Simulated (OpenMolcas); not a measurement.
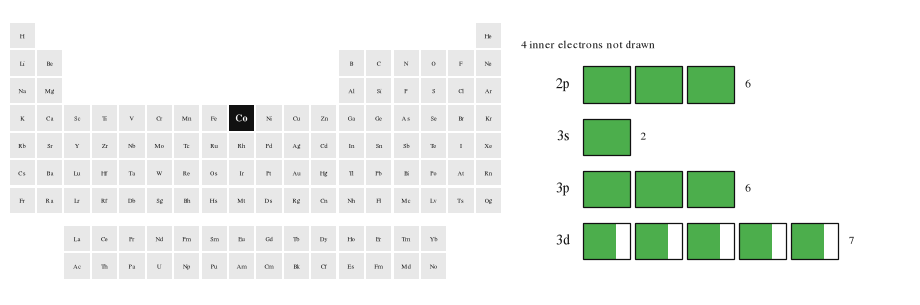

Figure 1. Left, the place of cobalt in the periodic table; right, the outer shells of the leading configuration of the lowest level: a box for each of the 2l + 1 orbitals, shaded by the share of the shell that is filled, with the electron count at the right.

# Multiconfigurational calculation: Co²⁺ (part 1 of 2)

Co²⁺, among 5 point charges of −2.5 e at 1.91 Å, square pyramid (C4v), axial distortion 0.86, whose field is part of the energies. Computed at this level: state-averaged CASSCF, active space 7 electrons in the shell 3d, basis ANO-RCC-VDZP, DKH2 scalar Hamiltonian, spin-orbit coupling by RASSI with atomic mean-field integrals (OpenMolcas).

### Input
```
&GATEWAY
Coord
1

Co 0.0 0.0 0.0
Basis=ANO-RCC-VDZP
Group=NoSym
NoMove
AngMom=0.0 0.0 0.0
AMFI
XField
5 Angstrom 0
1.910000 0.000000 0.000000 -2.500000
0.000000 1.910000 0.000000 -2.500000
-1.910000 0.000000 0.000000 -2.500000
0.000000 -1.910000 0.000000 -2.500000
0.000000 0.000000 1.642600 -2.500000
&SEWARD
&RASSCF
FileOrb=start.orb
Symmetry=1
Spin=4
nActEl=7 0 0
Inactive=9
Ras2=5
CIRoot=10 10 1
SDav=10
CIMx=300
Iter=120 100
PrWF=0.3
OrbListing=Nothing
MaxOrb=0
SupSym
1
10 10 11 12 13 14 23 24 25 26 27
LevShft=1.5
>>> COPY $Project.JobIph JOB001
&RASSCF
FileOrb=start.orb
Symmetry=1
Spin=2
nActEl=7 0 0
Inactive=9
Ras2=5
CIRoot=40 40 1
SDav=40
CIMx=300
Iter=120 100
PrWF=0.3
OrbListing=Nothing
MaxOrb=0
SupSym
1
10 10 11 12 13 14 23 24 25 26 27
>>> COPY $Project.JobIph JOB002
&RASSI
NrOfJobIphs=2 10 40
1 2 3 4 5 6 7 8 9 10
1 2 3 4 5 6 7 8 9 10 11 12 13 14 15 16 17 18 19 20 21 22 23 24 25 26 27
28 29 30 31 32 33 34 35 36 37 38 39 40
IphNames
JOB001
JOB002
EJob
SpinOrbit
DIPRint=1.0
SOCoupling=1000.0
Subsets=2
Property=9
'ANGMOM' 1 'ANGMOM' 2 'ANGMOM' 3 'MLTPL  1' 1 'MLTPL  1' 2 'MLTPL  1' 3
'AMFI' 1 'AMFI' 2 'AMFI' 3
SOProperty=3
'ANGMOM' 1 'ANGMOM' 2 'ANGMOM' 3
```

The file start.orb holds starting orbitals from an earlier step. A driver script formed the levels outside the program, from RASSI's spin-orbit matrix and the active-space energies, averaged over the components of each term or state.

Launched with:
```bash
OMP_NUM_THREADS=1 MOLCAS_MEM=1689 MOLCAS_PROJECT=a pymolcas a.inp > a.log  # once for each step of the input, in one work folder
```

### The program's output (extracts)
```
--- SEWARD ---
Basis set label: CO.ANO-RCC...5S4P2D1F.

      Electronic valence basis set:
      ------------------
      Associated Effective Charge  27.000000 au
      Associated Actual Charge     27.000000 au
      Nuclear Model: Point charge

      Shell  nPrim  nBasis  Cartesian Spherical Contaminant
         s      21       5        X
         p      15       4        X
         d      10       2                 X
         f       6       1                 X
                  Relativistic Douglas-Kroll-Hess integrals:
                    - DKH order of Hamiltonian: 2
                    - DKH order of Properties : 0
                  Atomic mean-field integrals
--- RASSCF ---
Wave function specifications:
      -----------------------------

      Number of closed shell electrons          18
      Number of electrons in active shells       7
      Max number of holes in RAS1 space          0
      Max nr of electrons in RAS3 space          0
      Number of inactive orbitals                9
      Number of active orbitals                  5
      Number of secondary orbitals              20
      Spin quantum number                      1.5
      State symmetry                             1
Orbital specifications:
      -----------------------

      Symmetry species                           1
                                                 a
      Frozen orbitals                            0
      Inactive orbitals                          9
      Active orbitals                            5
      RAS1 orbitals                              0
      RAS2 orbitals                              5
      RAS3 orbitals                              0
      Secondary orbitals                        20
      Deleted orbitals                           0
      Number of basis functions                 34
      Number of CSFs                            10
      Number of root(s) required                10
      Iter CI   SX   CI       RASSCF       Energy    max ROT     max BLB   max BLB  Level Ln srch  Step   QN
          iter iter root      energy       change     param      element    value   shift minimum  type update
 Nr of preliminary CI iterations:   1
      Total energies have been shifted. Add                -1000.00 au
        1   1    7    0  -398.10051338    0.00E+00  -1.08E-01*  14  27 1  2.85E-01*  0.02   0.00    SX    NO
        2   1    8    0  -398.12291148   -2.24E-02*  7.22E-02    9  22 1  2.16E-01*  0.15   0.00    SX    NO
        3   1    7    0  -398.13327393   -1.04E-02*  5.74E-02    7  20 1 -1.73E-01*  0.01   0.00    SX    NO
        4   1    7    0  -398.13679807   -3.52E-03*  5.46E-02    8  21 1  1.58E-01*  0.13   0.00    SX    NO
        5   1    7    0  -398.14149625   -4.70E-03*  2.29E-02    7  20 1 -1.41E-01*  0.02   0.53    LS   YES
        6   1    7    0  -398.15756308   -1.61E-02* -2.73E-03    7  20 1 -1.49E-02*  0.06   1.11    QN   YES
        7   1    5    0  -398.15772611   -1.63E-04*  1.90E-04   13  26 1 -4.50E-04*  0.06   1.00    QN   YES
        8   1    4    0  -398.15772651   -3.98E-07*  7.37E-05   11  24 1 -1.24E-04*  0.06   1.39    QN   YES
        9   1    3    0  -398.15772654   -3.45E-08* -2.37E-06    8  21 1  5.65E-06   0.06   1.00    QN   YES
       10   1    3    0  -398.15772654   -2.96E-11   6.22E-07   12  25 1  1.11E-06   0.06   1.36    QN   YES
      Convergence after 10 iterations
       11   1    3    0  -398.15772654   -4.77E-12   6.22E-07   10  23 1  6.70E-08   0.06   1.36    QN   YES
      Natural orbitals and occupation numbers for root  1
      sym 1:   1.062571   1.937429   1.000000   1.937429   1.062571
      Natural orbitals and occupation numbers for root  2
      sym 1:   1.052346   1.947654   1.947654   1.052346   1.000000
      Natural orbitals and occupation numbers for root  3
      sym 1:   1.947654   1.052346   1.052346   1.947654   1.000000
::    RASSCF root number  1 Total energy:  -1398.21453935
::    RASSCF root number  2 Total energy:  -1398.20316396
::    RASSCF root number  3 Total energy:  -1398.20316396
::    RASSCF root number  4 Total energy:  -1398.17685375
::    RASSCF root number  5 Total energy:  -1398.17685375
::    RASSCF root number  6 Total energy:  -1398.17503022
::    RASSCF root number  7 Total energy:  -1398.13892491
::    RASSCF root number  8 Total energy:  -1398.10550078
::    RASSCF root number  9 Total energy:  -1398.10550078
::    RASSCF root number 10 Total energy:  -1398.07773399
--- RASSCF ---
Wave function specifications:
      -----------------------------

      Number of closed shell electrons          18
      Number of electrons in active shells       7
      Max number of holes in RAS1 space          0
      Max nr of electrons in RAS3 space          0
      Number of inactive orbitals                9
      Number of active orbitals                  5
      Number of secondary orbitals              20
      Spin quantum number                      0.5
      State symmetry                             1
Orbital specifications:
      -----------------------

      Symmetry species                           1
                                                 a
      Frozen orbitals                            0
      Inactive orbitals                          9
      Active orbitals                            5
      RAS1 orbitals                              0
      RAS2 orbitals                              5
      RAS3 orbitals                              0
      Secondary orbitals                        20
      Deleted orbitals                           0
      Number of basis functions                 34
      Number of CSFs                            40
      Number of root(s) required                40
      Iter CI   SX   CI       RASSCF       Energy    max ROT     max BLB   max BLB  Level Ln srch  Step   QN
          iter iter root      energy       change     param      element    value   shift minimum  type update
 Nr of preliminary CI iterations:   1
      Total energies have been shifted. Add                -1000.00 au
        1   1    3    0  -398.03696935    0.00E+00   6.99E-03   14  27 1 -1.67E-02*  0.00   0.00    SX    NO
        2   1    7    0  -398.03709467   -1.25E-04*  5.41E-03    8  20 1 -1.88E-02*  0.00   0.00    SX    NO
        3   1    7    0  -398.03708820    6.47E-06* -5.68E-03    8  20 1  1.64E-02*  0.00   0.00    SX    NO
        4   1    7    0  -398.03707399    1.42E-05* -5.80E-03    8  20 1 -1.73E-02*  0.00   0.00    SX    NO
        5   1    7    0  -398.03706299    1.10E-05*  4.08E-03    8  20 1  1.76E-02*  0.00   0.49    SX   YES
        6   1    6    0  -398.03729484   -2.32E-04* -1.13E-03    8  20 1 -6.85E-03*  0.00   0.72    QN   YES
        7   1    4    0  -398.03733660   -4.18E-05* -1.25E-05    9  21 1 -5.69E-05   0.00   1.01    QN   YES
        8   1    3    0  -398.03733660   -4.17E-09  -1.79E-07    7  22 1  1.70E-06   0.00   1.00    QN   YES
      Convergence after  8 iterations
        9   1    3    0  -398.03733660   -1.36E-12  -1.79E-07    7  22 1  2.71E-07   0.00   1.00    QN   YES
      Natural orbitals and occupation numbers for root  1
      sym 1:   1.937317   1.941501   1.018519   1.941501   0.161161
      Natural orbitals and occupation numbers for root  2
      sym 1:   1.845901   1.938174   0.247621   1.938174   1.030131
      Natural orbitals and occupation numbers for root  3
      sym 1:   1.045853   1.936981   1.062999   1.936981   1.017187
::    RASSCF root number  1 Total energy:  -1398.14143057
::    RASSCF root number  2 Total energy:  -1398.12780800
::    RASSCF root number  3 Total energy:  -1398.12304657
::    RASSCF root number  4 Total energy:  -1398.11392274
::    RASSCF root number  5 Total energy:  -1398.11392274
::    RASSCF root number  6 Total energy:  -1398.10940237
::    RASSCF root number  7 Total energy:  -1398.10895355
::    RASSCF root number  8 Total energy:  -1398.10895355
::    RASSCF root number  9 Total energy:  -1398.09541236
::    RASSCF root number 10 Total energy:  -1398.09120655
::    RASSCF root number 11 Total energy:  -1398.08921697
::    RASSCF root number 12 Total energy:  -1398.08921697
::    RASSCF root number 13 Total energy:  -1398.07483805
::    RASSCF root number 14 Total energy:  -1398.07483805
::    RASSCF root number 15 Total energy:  -1398.07065218
::    RASSCF root number 16 Total energy:  -1398.06955821
::    RASSCF root number 17 Total energy:  -1398.06812555
::    RASSCF root number 18 Total energy:  -1398.06812555
::    RASSCF root number 19 Total energy:  -1398.06792979
::    RASSCF root number 20 Total energy:  -1398.06158840
::    RASSCF root number 21 Total energy:  -1398.05601383
::    RASSCF root number 22 Total energy:  -1398.05601383
::    RASSCF root number 23 Total energy:  -1398.04515921
::    RASSCF root number 24 Total energy:  -1398.04513297
::    RASSCF root number 25 Total energy:  -1398.04469656
::    RASSCF root number 26 Total energy:  -1398.04401193
::    RASSCF root number 27 Total energy:  -1398.04401193
::    RASSCF root number 28 Total energy:  -1398.03888487
::    RASSCF root number 29 Total energy:  -1397.99234024
::    RASSCF root number 30 Total energy:  -1397.99234024
```

(Continued in part 2.) Outcome of the run: converged.

Cost: the OpenMolcas run behind this took 22 s on one thread of Arm Neoverse V1. The host was shared with other jobs.
